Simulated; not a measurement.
# How TiO₂ absorbs light

Anatase (TiO₂) in the tetragonal space group I4₁/amd; a = 3.784 Å and c = 9.515 Å. The program computed the response with LDA, for independent particles, on a mesh of 10 × 10 × 10 k-points with the bands interpolated in between, with Gaussian lines of 0.17 eV full width. The curve follows from the dielectric function for the field across the optic axis.

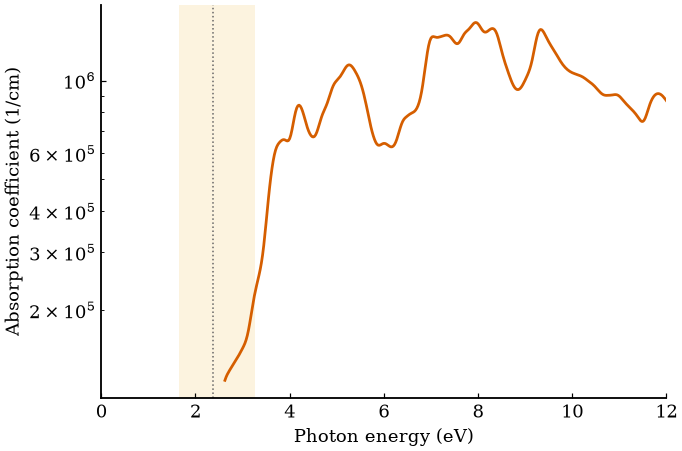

The dotted line marks the smallest vertical gap, 2.37 eV. The absorption curve is drawn from 2.6 eV on, since nearer the gap the width of the lines shapes it. At 3.5 eV the coefficient is 370000 per cm, so the intensity falls to 1/e within 27.1 nm. Visible light is shaded.

The attraction between electron and hole is left out; it would move strength to lower energies. Local fields are left out too. The smallest gap of all, 2.03 eV, is indirect; the weak absorption that sets in there needs phonons and is missing here. LDA as a rule gives too small gaps, so direct absorption probably starts at a higher energy in the real crystal.

Measured cost: 29 s on 4 threads of Arm Neoverse V2, shared host (SCF, optical response and bands, LDA, TiO2, 6 atoms, k-mesh 8×8×8, cutoff 420 eV, dense mesh 10×10×10).
